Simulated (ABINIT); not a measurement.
# Beyond one shot: AgBr (Bromargyrite), part 3 of 3

How far does self-consistency move the gap of AgBr (Bromargyrite)?

ABINIT 10.8.3; PBE and many-body steps on it, plane waves. Known limits of the many-body steps: not at the basis limit; d shell near the gap, gap tends to lie low; no spin-orbit coupling; coarse k mesh.

So far. Step 11 (QSGW, cycle 3): Against the cycle before, the gap moves by +0.029 eV.

## 14. QSGW, cycle 4

This step: QSGW on PBE, plane waves, norm-conserving pseudopotentials.

Contents of run.abi:

```
acell 3*1.0 Angstrom
rprim 
  0.000000000000 2.887250000000 2.887250000000
  2.887250000000 0.000000000000 2.887250000000
  2.887250000000 2.887250000000 0.000000000000
ntypat 2
znucl 47 35
natom 2
typat 1 2
xred 
  0.000000000000 0.000000000000 0.000000000000
  0.500000000000 0.500000000000 0.500000000000
pp_dirpath "pseudos"
pseudos "Ag.upf, Br.upf"
ecut 37
ngkpt 4 4 4
nshiftk 1
shiftk 0 0 0
kptopt 1
chksymbreak 0
istwfk *1
occopt 1
irdwfk 1
optdriver 4
nband 91
gwcalctyp 28
ecutsigx 37
symsigma 0
nkptgw 8
kptgw 
  0.0000000000 0.0000000000 0.0000000000
  0.2500000000 0.0000000000 0.0000000000
  0.5000000000 0.0000000000 0.0000000000
  0.2500000000 0.2500000000 0.0000000000
  0.5000000000 0.2500000000 0.0000000000
  -0.2500000000 0.2500000000 0.0000000000
  0.5000000000 0.5000000000 0.0000000000
  -0.2500000000 0.5000000000 0.2500000000
bdgw 
  6 21
  6 21
  6 21
  6 21
  6 21
  6 21
  6 21
  6 21
ecuteps 5
irdscr 1
ppmodel 1
irdqps 1
indata_prefix "in"
outdata_prefix "out"
tmpdata_prefix "tmp"
```

On the command line:

```
OMP_NUM_THREADS=1 mpirun -n 8 abinit run.abi > log
```

Log:

```text
.Version 10.8.3 of ABINIT. v10.8.2 released Aug 2026.

 Symmetries : space group Fm -3 m (#225); Bravais cF (face-center cubic)
[... echo of the input left out ...]
== DATASET  1 ==================================================================
-   mpi_nproc: 8, omp_nthreads: 1 (-1 if OMP is not activated)

--- !DatasetInfo
iteration_state: {dtset: 1, }
dimensions: {natom: 2, nkpt: 8, mband: 91, nsppol: 1, nspinor: 1, nspden: 1, mpw: 3512, }
cutoff_energies: {ecut:  37.0, pawecutdg:  -1.0, }
[...]
.  kptgw no:  3; Maximum DeltaE = (  -0.007   0.003) for band index:  5
[...]
.  kptgw no:  7; Maximum DeltaE = (  -0.110   0.000) for band index:  7
.  kptgw no:  8; Maximum DeltaE = (   0.039  -0.004) for band index:  4

== END DATASET(S) ==============================================================
================================================================================

 -outvars: echo values of variables after computation  --------
           etotal      0.0000000000E+00
            nband          91
             nkpt           8
          spgroup         225
 [... the other variables as echoed above ...]

 Calculation completed.
```

Wall time 72 s (8 MPI ranks of Arm Neoverse V2, shared host); peak memory 2.9 GiB.

This step gave:

```yaml
quasiparticle_gap_on_the_mesh: 2.235 eV
gap_of_the_density_functional_on_the_mesh: 0.6764 eV
k_of_the_valence_top: 0.5, 0, 0
k_of_the_conduction_bottom: 0, 0, 0
least_direct_quasiparticle_gap_on_the_computed_points: 4.154 eV
```

Against the cycle before, the gap moves by +0.028 eV.

## 15. Screening, 4×4×4 mesh, 91 bands, screening to 136.1 eV

This step: RPA screening on PBE, plane waves, norm-conserving pseudopotentials.

Contents of run.abi:

```
acell 3*1.0 Angstrom
rprim 
  0.000000000000 2.887250000000 2.887250000000
  2.887250000000 0.000000000000 2.887250000000
  2.887250000000 2.887250000000 0.000000000000
ntypat 2
znucl 47 35
natom 2
typat 1 2
xred 
  0.000000000000 0.000000000000 0.000000000000
  0.500000000000 0.500000000000 0.500000000000
pp_dirpath "pseudos"
pseudos "Ag.upf, Br.upf"
ecut 37
ngkpt 4 4 4
nshiftk 1
shiftk 0 0 0
kptopt 1
chksymbreak 0
istwfk *1
occopt 1
irdwfk 1
optdriver 3
nband 91
ecuteps 5
inclvkb 2
awtr 1
symchi 1
gwcalctyp 28
mbpt_sciss 1.833 eV
nqptdm 1
qptdm 
  0 0 0
indata_prefix "in"
outdata_prefix "out"
tmpdata_prefix "tmp"
```

Log:

```text
.Version 10.8.3 of ABINIT. v10.8.2 released Aug 2026.

 Symmetries : space group Fm -3 m (#225); Bravais cF (face-center cubic)
[... echo of the input left out ...]
== DATASET  1 ==================================================================
-   mpi_nproc: 8, omp_nthreads: 1 (-1 if OMP is not activated)

--- !DatasetInfo
iteration_state: {dtset: 1, }
dimensions: {natom: 2, nkpt: 8, mband: 91, nsppol: 1, nspinor: 1, nspden: 1, mpw: 3512, }
cutoff_energies: {ecut:  37.0, pawecutdg:  -1.0, }
[...]
[... chi0 elements left out ...]
 For q-point:  0.000010 0.000020 0.000030
  dielectric constant =   5.2364
  dielectric constant without local fields =   5.6351

  Average fulfillment of the sum rule on Im[epsilon] for q-point    1 :     65.88  [%]
[... wings left out ...]
== END DATASET(S) ==============================================================
================================================================================

 -outvars: echo values of variables after computation  --------
           etotal      0.0000000000E+00
            nband          91
             nkpt           8
          spgroup         225
 [... the other variables as echoed above ...]

 Calculation completed.
```

Wall time 3.6 s (8 MPI ranks); peak memory 1.2 GiB.

This step gave:

- ε∞ with local fields, on this mesh, along the program's q direction: 5.236
- the same without local fields: 5.635
- plasma frequency: 27.29 eV
- plane waves in the screening matrix: 169

This screening uses the functional's bands under a rigid shift, the mean opening of the cycle before.

## 16. Screening, 4×4×4 mesh, 91 bands, screening to 136.1 eV

This step: RPA screening on PBE from quasiparticle energies and orbitals, plane waves, norm-conserving pseudopotentials.

Changes to run.abi since step 15:

```diff
@@ -29,7 +29,13 @@
 symchi 1
+irdqps 1
 gwcalctyp 28
-mbpt_sciss 1.833 eV
-nqptdm 1
+nqptdm 7
 qptdm 
-  0 0 0
+  0.2500000000 0.0000000000 0.0000000000
+  0.5000000000 0.0000000000 0.0000000000
+  0.2500000000 0.2500000000 0.0000000000
+  0.5000000000 0.2500000000 0.0000000000
+  -0.2500000000 0.2500000000 0.0000000000
+  0.5000000000 0.5000000000 0.0000000000
+  -0.2500000000 0.5000000000 0.2500000000
 indata_prefix "in"
```

Contents of mrgscr.stdin:

```
2
merged
q0_SCR
out_SCR
1
```

On the command line:

```
OMP_NUM_THREADS=1 mpirun -n 8 abinit run.abi > log; mrgscr < mrgscr.stdin
```

Log:

```text
.Version 10.8.3 of ABINIT. v10.8.2 released Aug 2026.

 Symmetries : space group Fm -3 m (#225); Bravais cF (face-center cubic)
[... echo of the input left out ...]
== DATASET  1 ==================================================================
-   mpi_nproc: 8, omp_nthreads: 1 (-1 if OMP is not activated)

--- !DatasetInfo
iteration_state: {dtset: 1, }
dimensions: {natom: 2, nkpt: 8, mband: 91, nsppol: 1, nspinor: 1, nspden: 1, mpw: 3512, }
cutoff_energies: {ecut:  37.0, pawecutdg:  -1.0, }
[...]
q-point number  1        q = ( 0.250000, 0.000000, 0.000000) [r.l.u.]
--------------------------------------------------------------------------------
[... chi0 elements left out ...]
  Average fulfillment of the sum rule on Im[epsilon] for q-point    2 :     83.43  [%]

--------------------------------------------------------------------------------
  q-point number  2        q = ( 0.500000, 0.000000, 0.000000) [r.l.u.]
--------------------------------------------------------------------------------
[... chi0 elements left out ...]
  Average fulfillment of the sum rule on Im[epsilon] for q-point    3 :     75.73  [%]

 [... 5 further q-points ...]
```

Elapsed: 9.8 s, on 8 MPI ranks; peak memory 1.3 GiB.

Numbers from this step:

```
plasma frequency                    : 27.29 eV
plane waves in the screening matrix : 169
```

This screening reads the quasiparticle levels of the cycle before.

## 17. QSGW, cycle 5

This step: QSGW on PBE, plane waves, norm-conserving pseudopotentials.

Changes to run.abi since step 16:

```diff
@@ -23,12 +23,10 @@
 irdwfk 1
-optdriver 3
+optdriver 4
 nband 91
-ecuteps 5
-inclvkb 2
-awtr 1
-symchi 1
-irdqps 1
 gwcalctyp 28
-nqptdm 7
-qptdm 
+ecutsigx 37
+symsigma 0
+nkptgw 8
+kptgw 
+  0.0000000000 0.0000000000 0.0000000000
   0.2500000000 0.0000000000 0.0000000000
@@ -40,2 +38,15 @@
   -0.2500000000 0.5000000000 0.2500000000
+bdgw 
+  6 21
+  6 21
+  6 21
+  6 21
+  6 21
+  6 21
+  6 21
+  6 21
+ecuteps 5
+irdscr 1
+ppmodel 1
+irdqps 1
 indata_prefix "in"
```

On the command line:

```
OMP_NUM_THREADS=1 mpirun -n 8 abinit run.abi > log
```

Log:

```text
.Version 10.8.3 of ABINIT. v10.8.2 released Aug 2026.

 Symmetries : space group Fm -3 m (#225); Bravais cF (face-center cubic)
[... echo of the input left out ...]
== DATASET  1 ==================================================================
-   mpi_nproc: 8, omp_nthreads: 1 (-1 if OMP is not activated)

--- !DatasetInfo
iteration_state: {dtset: 1, }
dimensions: {natom: 2, nkpt: 8, mband: 91, nsppol: 1, nspinor: 1, nspden: 1, mpw: 3512, }
cutoff_energies: {ecut:  37.0, pawecutdg:  -1.0, }
[...]
.  kptgw no:  3; Maximum DeltaE = (  -0.005   0.002) for band index:  5
[...]
.  kptgw no:  7; Maximum DeltaE = (  -0.001  -0.000) for band index:  5
.  kptgw no:  8; Maximum DeltaE = (  -0.024  -0.004) for band index:  4

== END DATASET(S) ==============================================================
================================================================================

 -outvars: echo values of variables after computation  --------
           etotal      0.0000000000E+00
            nband          91
             nkpt           8
          spgroup         225
 [... the other variables as echoed above ...]

 Calculation completed.
```

The job ended after 72 s (8 MPI ranks; peak memory 2.9 GiB).

This step gave:

```yaml
quasiparticle_gap_on_the_mesh: 2.228 eV
gap_of_the_density_functional_on_the_mesh: 0.6764 eV
k_of_the_valence_top: 0.5, 0, 0
k_of_the_conduction_bottom: 0, 0, 0
least_direct_quasiparticle_gap_on_the_computed_points: 4.193 eV
```

Against the cycle before, the gap moves by −0.007 eV.

## 18. The runs together

Times are wall times on 8 MPI ranks of Arm Neoverse V2, shared host, good to a factor of about two. A run's time includes the screening step that it read.

| run | mesh | bands | screening cutoff (eV) | DFT gap (eV) | gap on the mesh (eV) | direct (eV) | ε∞ used | time |
| --- | --- | --- | --- | --- | --- | --- | --- | --- |
| G0W0 | 4×4×4 | 91 | 136.1 | 0.676 | 1.591 | 3.645 | 6.73 | 15 s |
| QSGW, cycle 1 | 4×4×4 | 91 | 136.1 | 0.676 | 1.807 | 3.910 | 6.73 | 83 s |
| QSGW, cycle 2 | 4×4×4 | 91 | 136.1 | 0.676 | 2.178 | 4.056 | 5.51 | 85 s |
| QSGW, cycle 3 | 4×4×4 | 91 | 136.1 | 0.676 | 2.207 | 4.199 | 5.27 | 85 s |
| QSGW, cycle 4 | 4×4×4 | 91 | 136.1 | 0.676 | 2.235 | 4.154 | 5.26 | 85 s |
| QSGW, cycle 5 | 4×4×4 | 91 | 136.1 | 0.676 | 2.228 | 4.193 | 5.24 | 85 s |

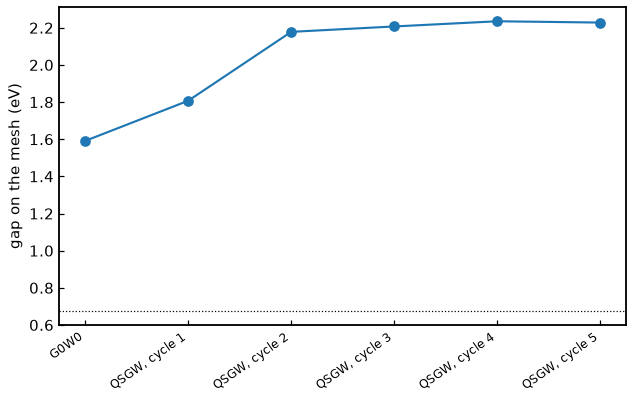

The gap through the cycles; the dotted line is the starting gap.

## 19. What came out

| Quantity | Value |
| --- | --- |
| G0W0 | 1.591 eV |
| QSGW, cycle 1 | 1.807 eV |
| QSGW, cycle 2 | 2.178 eV |
| QSGW, cycle 3 | 2.207 eV |
| QSGW, cycle 4 | 2.235 eV |
| QSGW, cycle 5 | 2.228 eV |
| known limits | not at the basis limit; d shell near the gap, gap tends to lie low; no spin-orbit coupling; coarse k mesh |

Only the bands that the input lists are updated; the others, empty or deep, keep the functional's energies or take a rigid shift. QSGW ends at 2.23 eV, +0.64 eV from G0W0, after 5 cycles that took 6.9 min beside the first screening; the last moved the gap by 0.007 eV. Bands and cutoff are finite, so the gap is not at the basis limit. The miss can reach some tenths of an eV and take either sign; the mesh is an error of its own. The 4×4×4 mesh is coarse for this cell, which bears on the long-range parts of exchange and screening. In the updated screening the q = 0 part is built from Kohn-Sham bands under a rigid shift, the other q from the quasiparticle levels. A d shell, filled or nearly so, lies near the gap. One-shot GW converges very slowly in bands there, not always from below, and on a semilocal start the gap tends to come out low; starts rich in exact exchange can overshoot instead. The many-body steps are scalar-relativistic: spin-orbit coupling is not in them.

[Paths, hosts, dates, memory and timing lines, banners, echoed tables and standing remarks are left out of the program output.]

[Logs are printed without paths, hosts, clocks, repeated set-up lines and the standing remarks that a program may print on its own settings, such as how far it seeks lower states.]

[Runs of the session that timed out or met a known fault of the program may be left out.]

[Hosts, paths, dates, database ids (printed as entryN), source tags and the programs' standing remarks are cut or masked in the printed files.]

[G0W0 gaps are taken among the corrected bands and points alone; a level outside them can change the order at an edge.]

[Where the unnamed code stands beside ABINIT at settings called matched, ABINIT's density can come from a denser mesh and the files from another edition; pairs whose starting gaps differed by over 0.03 eV were left out, so agreement reads better than it is.]
